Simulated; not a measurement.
# ScGa2AsP2: a trial structure relaxed, part 2 of 3

Aim: relax a trial structure of ScGa2AsP2 and see where it ends.

DFT PBE, scalar-relativistic, plane waves, PAW. Earlier steps stand in the parts before.

**3. A loose first relaxation**

input.yaml reads:

```yaml
crystal:
  lattice:
    - [3.54248402, 0.0, 0.0]
    - [0.0, 3.54248402, 0.0]
    - [0.0, 0.0, 9.7018248]
  atoms:
    - { symbol: Sc, position: [0.5, 0.5, 0.0] }
    - { symbol: Ga, position: [0.5, 0.0, 0.79617703] }
    - { symbol: Ga, position: [0.0, 0.5, 0.20382297] }
    - { symbol: P, position: [0.5, 0.0, 0.33952099] }
    - { symbol: P, position: [0.0, 0.5, 0.66047901] }
    - { symbol: As, position: [0.0, 0.0, 0.0] }
basis:
  ecutwfc: 420
kpoints:
  mp_grid: { grid: [6, 6, 2] }
hamiltonian:
  xc: pbe
scf:
  occupations: { method: gaussian, width: 0.1 }
  lower_state_search: "off"
output:
  forces: true
  stress: true
  eigenvalues: true
relax:
  adjacent_minimum: "off"
  f_tol: 0.04
  max_steps: 70
  cell: { stress_tol: 0.4 }
```

The run is started by

```
> dft run input.yaml --threads 1 --pin off --max-ram 2560MiB --backend cpu --events-out ev --progress --plain --runs-dir out
```

The log of the run:

```text
Warning: RAYON_NUM_THREADS=1 ignored (pool sized by the plan → 1); use --threads N
Engine: dft, x86_64-unknown-linux-gnu
Pseudopotentials: kind: paw
Pseudopotential: Sc, paw, valence charge 11, recommended cutoff 420 eV (normal), Sc.paw
Pseudopotential: Ga, paw, valence charge 13, recommended cutoff 420 eV (normal), Ga.paw
Pseudopotential: P, paw, valence charge 5, recommended cutoff 420 eV (normal), P.paw
Pseudopotential: As, paw, valence charge 15, recommended cutoff 420 eV (normal), As.paw
Functional definition: PBE
  parameter kappa = 0.804
  parameter beta = 0.06672455060314922
  exchange = pbe_x(kappa = kappa, mu = beta*pi^2/3)
  correlation = pbe_c(beta = beta)
Crystal: 6 atoms, lattice volume = 121.750 Å³
Basis set: ecut = 420 eV, 2349 PW (Γ), exchange–correlation on 48×48×144 points (8 copies of the dense FFT grid, shifted against one another)
Bands: 38, of which v1, the nominal top of the filled ones, is band 31 counted from 1 (30 counted from 0)
Symmetry: 8 space group operations
Space group: P-4m2 (ITA 115), of the structure as read, at distance tolerance 5.0e-5 Å
k-points: 20 of 72
Non-local potential: Sc, projectors of the file, l = 0: 3, l = 1: 2, l = 2: 3, l = 3: 1
Non-local potential: Ga, projectors of the file, l = 0: 2, l = 1: 2, l = 2: 3, l = 3: 1
Non-local potential: P, projectors of the file, l = 0: 2, l = 1: 2, l = 2: 2
Non-local potential: As, projectors of the file, l = 0: 2, l = 1: 2, l = 2: 3, l = 3: 1
PAW form: soft (Blöchl's): semilocal exchange-correlation on the pseudo side does not see the compensation charge
PAW one-centre angular grid: Sc, 590 points (default); XC on 64 Gauss nodes
PAW one-centre angular grid: Ga, 590 points (default); XC on 64 Gauss nodes
PAW one-centre angular grid: P, 110 points (default); XC on 64 Gauss nodes
PAW one-centre angular grid: As, 590 points (default); XC on 64 Gauss nodes
Initial density: superposition of atomic densities (neutral atoms: chi_scale 0, normalization atom), corrected by the library's trained network
Initial wavefunctions: pseudopotential atomic-orbital guess
Functional: x = pbe(κ = 0.804, μ = 0.2195149727645171), c = pbe(β = 0.06672455060314922)
SCF iter   1: F=—  HF=-16067.228539 eV  |F-HF|=—  |Δ(HF+E_count)|=         —  Δρ=5.08e-3  dr2=2.39e-1  ethr=1.77e-3  ⟨swp⟩=6.7  Hψ=3353  notcnv=0
preconditioner: auto → LDOS  [metal: Δε(μ)=0.032 eV  Ē_g=11.393 eV  σ=0.100 eV  W_gap=0.18  n_scr=26 (ndim 8)  ℏωp=22.3 eV  f_vac=0.012  D(μ)=3.65/eV (n_scr^D=26)  β→1.0]
SCF iter   2: F=—  HF=-16067.214365 eV  |F-HF|=—  |Δ(HF+E_count)|=   1.42e-2  Δρ=2.88e-3  dr2=3.48e-2  ethr=3.85e-4  ⟨swp⟩=2.0  Hψ=983  notcnv=0  defer=20
SCF iter   3: F=—  HF=-16067.210708 eV  |F-HF|=—  |Δ(HF+E_count)|=   3.66e-3  Δρ=5.45e-4  dr2=2.60e-3  ethr=5.61e-5  ⟨swp⟩=2.2  Hψ=946  notcnv=0  defer=20
SCF iter   4: F=—  HF=-16067.210527 eV  |F-HF|=—  |Δ(HF+E_count)|=   1.82e-4  Δρ=3.34e-4  dr2=1.94e-4  ethr=4.19e-6  ⟨swp⟩=2.0  Hψ=1124  notcnv=0  defer=20
SCF iter   5: F=—  HF=-16067.210457 eV  |F-HF|=—  |Δ(HF+E_count)|=   7.00e-5  Δρ=1.14e-4  dr2=1.84e-5  ethr=3.13e-7  ⟨swp⟩=2.0  Hψ=1175  notcnv=0  defer=20
SCF iter   6: F=—  HF=-16067.210438 eV  |F-HF|=—  |Δ(HF+E_count)|=   1.91e-5  Δρ=3.44e-5  dr2=1.76e-6  ethr=2.97e-8  ⟨swp⟩=2.0  Hψ=1149  notcnv=0  defer=7
SCF iter   7: F=—  HF=-16067.210438 eV  |F-HF|=—  |Δ(HF+E_count)|=   7.63e-8  Δρ=7.08e-6  dr2=1.58e-7  ethr=2.84e-9  ⟨swp⟩=2.2  Hψ=1033  notcnv=0  defer=7
SCF iter   8: F=-16067.210438 eV  HF=-16067.210438 eV  |F-HF|=1.22e-9  |Δ(HF+E_count)|=   1.55e-8  Δρ=1.81e-6  dr2=4.38e-9  ethr=1.61e-10  ⟨swp⟩=9.1  Hψ=3260  notcnv=0
SCF 1 converged in 8 iterations: F = -16067.210438 eV  dr2 = 4.38e-9
relax step   1: F+E_penalty+E_count = -16067.21043777 eV  Δ(F+E_penalty+E_count) = +0.000e0 eV  max|allowed force component| = 3.686e0 eV/Å  Δτ_max = 0.0000 Å  P = +5.672 GPa  Ω = 121.750 Å³  (8 SCF iters, dr2 threshold 1.00e-7 eV, accepted)
Crystal: 6 atoms, lattice volume = 124.619 Å³
Basis set: ecut = 420 eV, 2405 PW (Γ), exchange–correlation on 48×48×144 points (8 copies of the dense FFT grid, shifted against one another)
Initial density: handed on by an earlier stage of this run
Initial wavefunctions: those handed on with the density
iter 1 solved again at ethr=2.68e-3 eV; its pass at ethr=3.10e-3 eV (dr2=1.66e0 eV) is discarded
SCF iter   1: F=—  HF=-16068.744575 eV  |F-HF|=—  |Δ(HF+E_count)|=         —  Δρ=1.67e-2  dr2=1.66e0  ethr=2.68e-3  ⟨swp⟩=1.0  Hψ=4035  notcnv=0
preconditioner: auto → LDOS  [insulator: Δε(μ)=0.116 eV  Ē_g=11.524 eV  σ=0.100 eV  W_gap=0.59  n_scr=26 (ndim 8)  ℏωp=22.1 eV  f_vac=0.023  D(μ)=2.72/eV (n_scr^D=18)  ε∞_Penn≈4.7  β→1.0]
SCF iter   2: F=—  HF=-16068.657737 eV  |F-HF|=—  |Δ(HF+E_count)|=   8.68e-2  Δρ=1.11e-2  dr2=5.44e-1  ethr=2.68e-3  ⟨swp⟩=3.1  Hψ=1131  notcnv=0  defer=1
SCF iter   3: F=—  HF=-16068.590319 eV  |F-HF|=—  |Δ(HF+E_count)|=   6.74e-2  Δρ=2.44e-3  dr2=3.46e-2  ethr=8.78e-4  ⟨swp⟩=3.6  Hψ=1476  notcnv=0  defer=23
SCF iter   4: F=—  HF=-16068.586360 eV  |F-HF|=—  |Δ(HF+E_count)|=   3.96e-3  Δρ=1.09e-3  dr2=3.94e-3  ethr=5.57e-5  ⟨swp⟩=2.0  Hψ=1089  notcnv=0  defer=23
SCF iter   5: F=—  HF=-16068.585570 eV  |F-HF|=—  |Δ(HF+E_count)|=   7.90e-4  Δρ=2.08e-4  dr2=5.71e-5  ethr=6.35e-6  ⟨swp⟩=2.0  Hψ=1179  notcnv=0  defer=23
SCF iter   6: F=—  HF=-16068.585579 eV  |F-HF|=—  |Δ(HF+E_count)|=   9.05e-6  Δρ=5.94e-5  dr2=3.15e-6  ethr=9.21e-8  ⟨swp⟩=2.0  Hψ=1203  notcnv=0  defer=23
SCF iter   7: F=-16068.585580 eV  HF=-16068.585580 eV  |F-HF|=1.01e-7  |Δ(HF+E_count)|=   7.01e-7  Δρ=1.68e-5  dr2=3.80e-7  ethr=9.68e-10  ⟨swp⟩=10.7  Hψ=3584  notcnv=0
SCF 2 converged in 7 iterations: F = -16068.585580 eV  dr2 = 3.80e-7
relax step   2: F+E_penalty+E_count = -16068.58558004 eV  Δ(F+E_penalty+E_count) = -1.375e0 eV  max|allowed force component| = 2.168e0 eV/Å  Δτ_max = 0.1949 Å  P = +1.687 GPa  Ω = 124.619 Å³  energy of the carried Pulay correction = -5.921e-4 eV  (7 SCF iters, dr2 threshold 6.00e-7 eV, accepted)
Crystal: 6 atoms, lattice volume = 124.901 Å³
Basis set: ecut = 420 eV, 2409 PW (Γ), exchange–correlation on 48×48×144 points (8 copies of the dense FFT grid, shifted against one another)
iter 1 solved again at ethr=1.26e-3 eV; its pass at ethr=3.10e-3 eV (dr2=7.82e-1 eV) is discarded
SCF iter   1: F=—  HF=-16069.504546 eV  |F-HF|=—  |Δ(HF+E_count)|=         —  Δρ=1.45e-2  dr2=7.78e-1  ethr=1.26e-3  ⟨swp⟩=1.2  Hψ=3649  notcnv=0
preconditioner: auto → LDOS  [metal: Δε(μ)=0.031 eV  Ē_g=11.544 eV  σ=0.100 eV  W_gap=0.17  n_scr=26 (ndim 8)  ℏωp=22.0 eV  f_vac=0.058  D(μ)=2.92/eV (n_scr^D=18)  β→1.0]
SCF iter   2: F=—  HF=-16069.452979 eV  |F-HF|=—  |Δ(HF+E_count)|=   5.16e-2  Δρ=7.08e-3  dr2=1.91e-1  ethr=1.25e-3  ⟨swp⟩=3.7  Hψ=1340  notcnv=0
SCF iter   3: F=—  HF=-16069.426216 eV  |F-HF|=—  |Δ(HF+E_count)|=   2.68e-2  Δρ=1.96e-3  dr2=1.27e-2  ethr=3.09e-4  ⟨swp⟩=2.0  Hψ=1440  notcnv=0  defer=21
SCF iter   4: F=—  HF=-16069.423521 eV  |F-HF|=—  |Δ(HF+E_count)|=   2.69e-3  Δρ=5.98e-4  dr2=9.46e-4  ethr=2.06e-5  ⟨swp⟩=2.0  Hψ=1178  notcnv=0  defer=21
SCF iter   5: F=—  HF=-16069.423355 eV  |F-HF|=—  |Δ(HF+E_count)|=   1.66e-4  Δρ=1.17e-4  dr2=2.63e-5  ethr=1.53e-6  ⟨swp⟩=2.0  Hψ=1166  notcnv=0  defer=21
SCF iter   6: F=—  HF=-16069.423377 eV  |F-HF|=—  |Δ(HF+E_count)|=   2.17e-5  Δρ=4.12e-5  dr2=1.57e-6  ethr=4.25e-8  ⟨swp⟩=2.0  Hψ=1186  notcnv=0  defer=21
SCF iter   7: F=-16069.423377 eV  HF=-16069.423377 eV  |F-HF|=5.33e-8  |Δ(HF+E_count)|=   3.94e-7  Δρ=1.17e-5  dr2=2.00e-7  ethr=9.68e-10  ⟨swp⟩=9.2  Hψ=3428  notcnv=0
SCF 3 converged in 7 iterations: F = -16069.423377 eV  dr2 = 2.00e-7
relax step   3: F+E_penalty+E_count = -16069.42337715 eV  Δ(F+E_penalty+E_count) = -8.378e-1 eV  max|allowed force component| = 1.079e0 eV/Å  Δτ_max = 0.1925 Å  P = +1.076 GPa  Ω = 124.901 Å³  energy of the carried Pulay correction = -6.496e-4 eV  (7 SCF iters, dr2 threshold 6.00e-7 eV, accepted)
[... from here on, the SCF cycles and remarks between the steps are left out ...]
relax step   4: F+E_penalty+E_count = -16069.91396925 eV  Δ(F+E_penalty+E_count) = -4.906e-1 eV  max|allowed force component| = 5.167e-1 eV/Å  Δτ_max = 0.1948 Å  P = +0.900 GPa  Ω = 125.879 Å³  energy of the carried Pulay correction = -8.477e-4 eV  (7 SCF iters, dr2 threshold 6.00e-7 eV, accepted)
relax step   5: F+E_penalty+E_count = -16070.27727450 eV  Δ(F+E_penalty+E_count) = -3.633e-1 eV  max|allowed force component| = 4.538e-1 eV/Å  Δτ_max = 0.1942 Å  P = +0.680 GPa  Ω = 126.305 Å³  energy of the carried Pulay correction = -9.337e-4 eV  (8 SCF iters, dr2 threshold 6.00e-7 eV, accepted)
relax step   6: F+E_penalty+E_count = -16070.48292383 eV  Δ(F+E_penalty+E_count) = -2.056e-1 eV  max|allowed force component| = 2.460e-1 eV/Å  Δτ_max = 0.1905 Å  P = -0.146 GPa  Ω = 126.230 Å³  energy of the carried Pulay correction = -9.186e-4 eV  (7 SCF iters, dr2 threshold 6.00e-7 eV, accepted)
relax step   7: F+E_penalty+E_count = -16070.62842862 eV  Δ(F+E_penalty+E_count) = -1.455e-1 eV  max|allowed force component| = 2.996e-1 eV/Å  Δτ_max = 0.1636 Å  P = -0.670 GPa  Ω = 120.436 Å³  energy of the carried Pulay correction = +2.759e-4 eV  (6 SCF iters, dr2 threshold 6.00e-7 eV, accepted)
relax step   8: F+E_penalty+E_count = -16070.90764268 eV  Δ(F+E_penalty+E_count) = -2.792e-1 eV  max|allowed force component| = 4.832e-1 eV/Å  Δτ_max = 0.1949 Å  P = -0.716 GPa  Ω = 113.311 Å³  energy of the carried Pulay correction = +1.826e-3 eV  (9 SCF iters, dr2 threshold 6.00e-7 eV, accepted)
relax step   9: F+E_penalty+E_count = -16071.19782614 eV  Δ(F+E_penalty+E_count) = -2.902e-1 eV  max|allowed force component| = 3.709e-1 eV/Å  Δτ_max = 0.1996 Å  P = +0.768 GPa  Ω = 106.967 Å³  energy of the carried Pulay correction = +3.287e-3 eV  (9 SCF iters, dr2 threshold 6.00e-7 eV, accepted)
relax step  10: F+E_penalty+E_count = -16071.05691971 eV  Δ(F+E_penalty+E_count) = +1.409e-1 eV  max|allowed force component| = 9.981e-1 eV/Å  Δτ_max = 0.1950 Å  P = +2.057 GPa  Ω = 106.251 Å³  energy of the carried Pulay correction = +3.457e-3 eV  (8 SCF iters, dr2 threshold 6.00e-7 eV, rejected (line search))
relax step  11: F+E_penalty+E_count = -16071.22618759 eV  Δ(F+E_penalty+E_count) = -2.836e-2 eV  max|allowed force component| = 1.641e-1 eV/Å  Δτ_max = 0.0869 Å  P = -1.623 GPa  Ω = 110.371 Å³  energy of the carried Pulay correction = +2.493e-3 eV  (9 SCF iters, accepted)
relax step  12: F+E_penalty+E_count = -16071.24494499 eV  Δ(F+E_penalty+E_count) = -1.876e-2 eV  max|allowed force component| = 5.047e-2 eV/Å  Δτ_max = 0.0700 Å  P = +0.065 GPa  Ω = 108.424 Å³  energy of the carried Pulay correction = +2.944e-3 eV  (7 SCF iters, dr2 threshold 6.00e-7 eV, accepted)
relax step  13: F+E_penalty+E_count = -16071.24566079 eV  Δ(F+E_penalty+E_count) = -7.158e-4 eV  max|allowed force component| = 1.007e-2 eV/Å  Δτ_max = 0.0124 Å  P = +0.014 GPa  Ω = 108.379 Å³  energy of the carried Pulay correction = +2.955e-3 eV  (5 SCF iters, dr2 threshold 1.59e-7 eV, accepted)
Basis set: ecut = 420 eV, 2121 PW (Γ), exchange–correlation on 54×54×108 points (8 copies of the dense FFT grid, shifted against one another)
Initial wavefunctions: pseudopotential atomic-orbital guess (no wavefunctions were taken with the density)
iter 1 solved again at ethr=3.85e-8 eV; its pass at ethr=3.10e-3 eV (dr2=2.39e-5 eV) is discarded
SCF iter   1: F=—  HF=-16071.243158 eV  |F-HF|=—  |Δ(HF+E_count)|=         —  Δρ=6.66e-4  dr2=1.56e-5  ethr=3.85e-8  ⟨swp⟩=3.8  Hψ=5384  notcnv=0
preconditioner: auto → Kerker (q_TF=auto, 2.486 Å⁻¹)  [metal: Δε(μ)=0.079 eV  Ē_g=11.651 eV  σ=0.100 eV  W_gap=0.40  n_scr=30 (ndim 8)  ℏωp=23.7 eV  f_vac=0.000  D(μ)=1.97/eV (n_scr^D=8)]
SCF iter   2: F=—  HF=-16071.244935 eV  |F-HF|=—  |Δ(HF+E_count)|=   1.78e-3  Δρ=3.49e-4  dr2=7.68e-6  ethr=2.51e-8  ⟨swp⟩=2.0  Hψ=1146  notcnv=0
SCF iter   3: F=—  HF=-16071.245510 eV  |F-HF|=—  |Δ(HF+E_count)|=   5.75e-4  Δρ=7.37e-5  dr2=2.36e-7  ethr=1.24e-8  ⟨swp⟩=2.0  Hψ=1136  notcnv=0
SCF iter   4: F=—  HF=-16071.245537 eV  |F-HF|=—  |Δ(HF+E_count)|=   2.70e-5  Δρ=1.19e-5  dr2=4.39e-8  ethr=3.81e-10  ⟨swp⟩=2.0  Hψ=1202  notcnv=0
SCF iter   5: F=—  HF=-16071.245537 eV  |F-HF|=—  |Δ(HF+E_count)|=   5.85e-7  Δρ=2.06e-6  dr2=4.72e-9  ethr=7.08e-11  ⟨swp⟩=2.0  Hψ=1330  notcnv=0
SCF iter   6: F=-16071.245537 eV  HF=-16071.245537 eV  |F-HF|=8.08e-9  |Δ(HF+E_count)|=   6.86e-9  Δρ=1.51e-6  dr2=8.95e-10  ethr=6.19e-12  ⟨swp⟩=5.2  Hψ=3045  notcnv=0
SCF 14 converged in 6 iterations: F = -16071.245537 eV  dr2 = 8.95e-10
relax step  14: F+E_penalty+E_count = -16071.24553731 eV  Δ(F+E_penalty+E_count) = +1.235e-4 eV  max|allowed force component| = 9.984e-3 eV/Å  Δτ_max = 0.0000 Å  P = +0.024 GPa  Ω = 108.379 Å³  stress off target by 7.57e-2 GPa  SCF on the basis re-selected at this cell (its energy is not comparable with the rows above)  (6 SCF iters)
basis re-selected at this cell: Δ(F+E_penalty+E_count) = +1.235e-4 eV, ΔP = +0.010 GPa vs the last step (what re-selecting the basis moved, of the pressure what is left beyond the Pulay correction that the steps carried, after the strain that the cell walked since its last selection, with what the two solves' SCF thresholds leave and, on support functions, any second-order correction that the steps lacked; it is no measure of the basis error at this ecutwfc). The dense FFT grid was sized anew with the basis: this SCF ran on 27×27×54 points, the steps before it on 24×24×72, so part of this shift can come from that change (see relax.cell in the input reference). This SCF's stress stands 7.57e-2 GPa from its target on what of the cell is left free (relax.cell.stress_tol is 4.00e-1 GPa) and its largest allowed force component is 9.98e-3 eV/Å (relax.f_tol is 4.00e-2 eV/Å): within both
SCF converged after 6 iterations
Free energy (F): -16071.245537 eV
Harris-Foulkes:  -16071.245537 eV  (|F-HF|=8.08e-9)
Internal energy: -16071.235702 eV  (E = F + TS)
E sigma→0 (E₀):  -16071.240619 eV
Entropy (-TS):   -0.009836 eV (-1.639 meV/atom)
Fermi energy:    10.719398 eV
--- Per-component energies (eV) ---
  E_band       = -392.792142
  E_kinetic    = 735.479522
  E_local      = -6485.397425  (includes V_loc(G=0)·N_el)
  E_nonlocal   = 326.477333
  E_hartree    = 3097.516591
  E_xc         = -446.253667
  E_vxc        = -447.887091  (∫ρ·V_xc dr)
  E_paw        = -7903.872959  (= ΣΔE_a)
  E_vpaw       = -716.497976  (= ΣTr[D̂ρ^β])
  E_aug_tail   = -0.000202  (compensation charges beyond the density's cutoff)
  E_ewald      = -5395.184895
  E_smearing   = -0.009836  (= −TS)
  E_closure    = 0.000000  (closes the sum)
  Σ components = -16071.245537   (vs F -16071.245537, Δ=0.00e0)
--- Forces (eV/Å), atoms counted from 1 ---
  atom   1  Sc    -0.00000000     0.00000000     0.00000000
  atom   2  Ga    -0.00000000     0.00000000     0.00029409
  atom   3  Ga    -0.00000000     0.00000000    -0.00029409
  atom   4  P      0.00000000    -0.00000000     0.00998425
  atom   5  P      0.00000000    -0.00000000    -0.00998425
  atom   6  As    -0.00000000     0.00000000     0.00000000
  max |Σ_I F_I| component: 2.41e-17 eV/Å
--- Stress (GPa, compression-positive) ---
       -0.002523       0.000000       0.000000
        0.000000      -0.002523       0.000000
        0.000000       0.000000       0.075713
  P = ⅓ Tr σ = 0.0236 GPa (0.236 kbar)
--- Band table (eV; the first three rows and the last of 20) ---
  k-point 0: bands = ["-39.1143", "-25.0159", "-24.9675", "-24.9675", "-24.8651", "-24.8461", "-17.8418", "-17.7263", "-17.7263", "-4.4752", "-4.3505", "-4.3484", "-4.3387", "-4.3387", "-4.3331", "-4.3174", "-4.3036", "-4.2961", "-4.2961", "-2.5982", "-0.5577", "-0.4047", "6.1492", "6.8117", "7.8002", "7.8002", "7.9362", "8.8806", "8.8806", "9.4874", "9.9279", "10.4927", "10.4927", "12.0426", "12.8019", "12.8019", "12.9165", "13.1510"]
  k-point 1: bands = ["-39.1143", "-25.0159", "-24.9675", "-24.9675", "-24.8651", "-24.8461", "-17.8419", "-17.7263", "-17.7263", "-4.4749", "-4.3500", "-4.3478", "-4.3388", "-4.3388", "-4.3331", "-4.3180", "-4.3036", "-4.2960", "-4.2960", "-2.0971", "-1.9679", "0.9087", "4.6861", "7.3700", "7.9531", "7.9531", "8.2275", "8.5093", "8.5093", "9.8432", "10.8381", "11.0525", "11.0525", "12.0429", "12.0837", "12.3939", "12.3939", "12.6535"]
  k-point 2: bands = ["-39.1132", "-25.0163", "-24.9677", "-24.9675", "-24.8663", "-24.8455", "-17.8398", "-17.7458", "-17.7211", "-4.4573", "-4.3496", "-4.3449", "-4.3435", "-4.3410", "-4.3358", "-4.3166", "-4.3069", "-4.3000", "-4.2933", "-2.3449", "-0.3835", "-0.2011", "5.1611", "5.8960", "7.0252", "7.7703", "7.9444", "8.8035", "9.0793", "9.4373", "9.8456", "10.8792", "11.3257", "12.4958", "12.7714", "12.7953", "13.2344", "13.5800"]
  k-point 19: bands = ["-39.1063", "-25.0151", "-24.9683", "-24.9683", "-24.8640", "-24.8409", "-17.8275", "-17.7884", "-17.7884", "-4.4645", "-4.4645", "-4.3637", "-4.3610", "-4.3300", "-4.3300", "-4.3056", "-4.3056", "-4.2678", "-4.2678", "-0.1805", "0.9092", "0.9092", "4.8401", "4.9692", "4.9692", "5.2082", "6.1968", "7.2165", "8.0183", "8.0183", "8.5407", "8.5407", "9.8499", "12.8783", "13.2814", "13.5597", "13.5597", "13.8224"]
--- Relaxed structure (13 steps of the walk, 12 accepted, 1 SCFs on fresh bases) ---
  F+E_penalty+E_count = -16071.24553731 eV   max|allowed force component| = 9.984e-3 eV/Å   (the final SCF, on the basis selected at the relaxed cell)
  cell:  # Å, volume = 108.3786 Å³
    - [3.7460734623481318, 5.0502176450084204e-33, 3.700581655068304e-17]
    - [3.019806462347454e-33, 3.7460734623481318, -8.362540972654488e-33]
    - [1.0134807855976363e-16, -2.2902547179172724e-32, 7.723090772488129]
  atoms:
    - { symbol: Sc, position: [0.5, 0.5, 2.384051126789828e-19] }
    - { symbol: Ga, position: [0.5, -2.5371104070095836e-34, 0.6439411894870648] }
    - { symbol: Ga, position: [-1.157211326267918e-17, 0.5, 0.35605881051293503] }
    - { symbol: P, position: [0.5, -2.5371104070095734e-34, 0.3078596798859236] }
    - { symbol: P, position: [-2.406714906623923e-18, 0.5, 0.6921403201140764] }
    - { symbol: As, position: [-1.380686422386012e-32, -1.0692108143826053e-33, 2.384051126789822e-19] }
```

Run time: 4.7 min. Hardware: 1 thread of Intel Xeon at 2.50GHz (Skylake/Cascade Lake), shared host; peak memory 0.45 GiB.

Relaxation path:

| step | energy from step 1 (eV/cell) | largest force component (eV/Å) | pressure (GPa) | volume (Å³) |
| --- | --- | --- | --- | --- |
| 1 | 0.0000 | 3.6864 | 5.67 | 121.75 |
| 2 | -1.3751 | 2.1682 | 1.69 | 124.62 |
| 3 | -2.2129 | 1.0786 | 1.08 | 124.90 |
| 4 | -2.7035 | 0.5167 | 0.90 | 125.88 |
| 5 | -3.0668 | 0.4538 | 0.68 | 126.30 |
| 6 | -3.2725 | 0.2460 | -0.15 | 126.23 |
| 7 | -3.4180 | 0.2996 | -0.67 | 120.44 |
| 8 | -3.6972 | 0.4832 | -0.72 | 113.31 |
| 9 | -3.9874 | 0.3709 | 0.77 | 106.97 |
| 10 | -3.8465 | 0.9981 | 2.06 | 106.25 |
| 11 | -4.0158 | 0.1641 | -1.62 | 110.37 |
| 12 | -4.0345 | 0.0505 | 0.07 | 108.42 |
| 13 | -4.0352 | 0.0101 | 0.01 | 108.38 |
| 14 | -4.0351 | 0.0100 | 0.02 | 108.38 |

Step 1 is the start. Step 14 repeats the geometry before it on a plane-wave basis chosen anew for that cell, so its energy need not be comparable with the rows above. Step 10 was tried and not accepted.

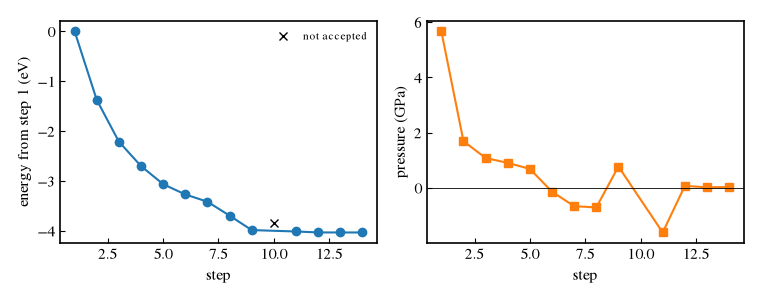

Energy and pressure along the relaxation.

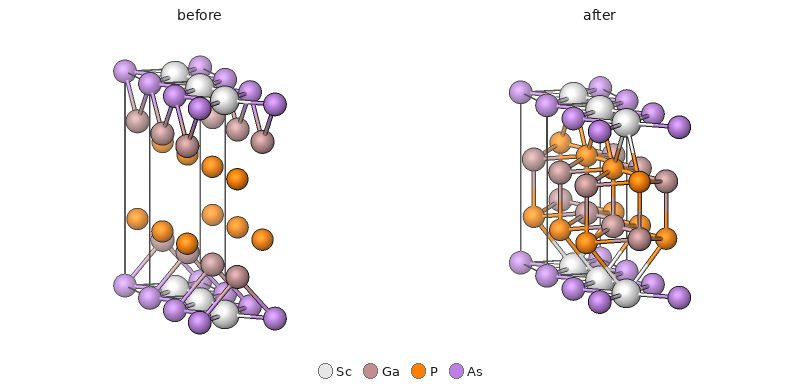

The structure before (left) and after (right) the relaxation, drawn at the same scale.

|  | before | after | change |
| --- | --- | --- | --- |
| a (Å) | 3.542 | 3.746 | +5.7 % |
| b (Å) | 3.542 | 3.746 | +5.7 % |
| c (Å) | 9.702 | 7.723 | -20.4 % |
| volume (Å³/atom) | 20.29 | 18.06 | -11.0 % |
| shortest distance (Å) | 2.505 | 2.596 | +3.6 % |
| space group (0.01 Å) | P-4m2 | P-4m2 | same |

Forces and stress were held to the start's 8 operations: a distortion of lower symmetry was not tested.

(Continued in part 3 of 3.)
